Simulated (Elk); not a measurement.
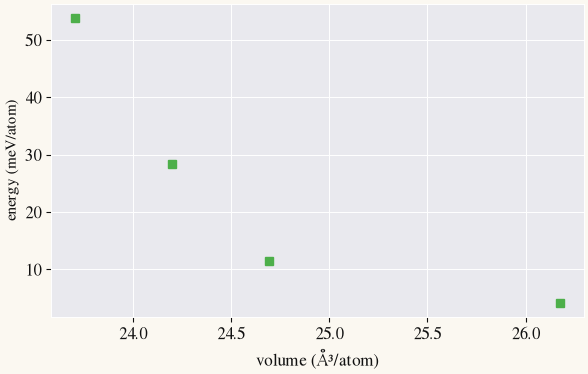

Plotted: energy against volume for ThP, space group Fm-3m (No. 225).

Cell as given: a = 4.118 Å, b = 4.118 Å, c = 4.118 Å, α = 60.00°, β = 60.00°, γ = 60.00°; 2 atoms.

How it was computed, with Elk 11.2.3 (patched build): all-electron LAPW DFT, no spin polarisation; energies at scaled volumes of the given cell, shape and fractions fixed, counted from the fit's minimum, third-order Birch-Murnaghan fit. Level: RPBE.

```json
{"setting": "k mesh", "value": "6×6×6"}
{"setting": "occupations", "value": "Fermi–Dirac"}
{"setting": "smearing width", "value": "0.05 eV"}
{"setting": "potentials", "value": "APW+lo"}
{"setting": "program settings", "value": "rgkmax 8"}
```

The points at volume 25.19 Å³/atom and 25.68 Å³/atom are left out of the plot. What values does the calculation give there?

```json
{"volume (Å³/atom)": "25.19", "energy (meV/atom)": "2.14"}
{"volume (Å³/atom)": "25.68", "energy (meV/atom)": "0.19"}
```

Keep in mind: basis light for moduli; spin-orbit coupling left out, heavy elements.

Timing: the RPBE equation of state behind this (2 atoms in its input) took 79 s of wall time on 4 threads of Arm Neoverse N1. The host was shared with other jobs, which can slow a run.
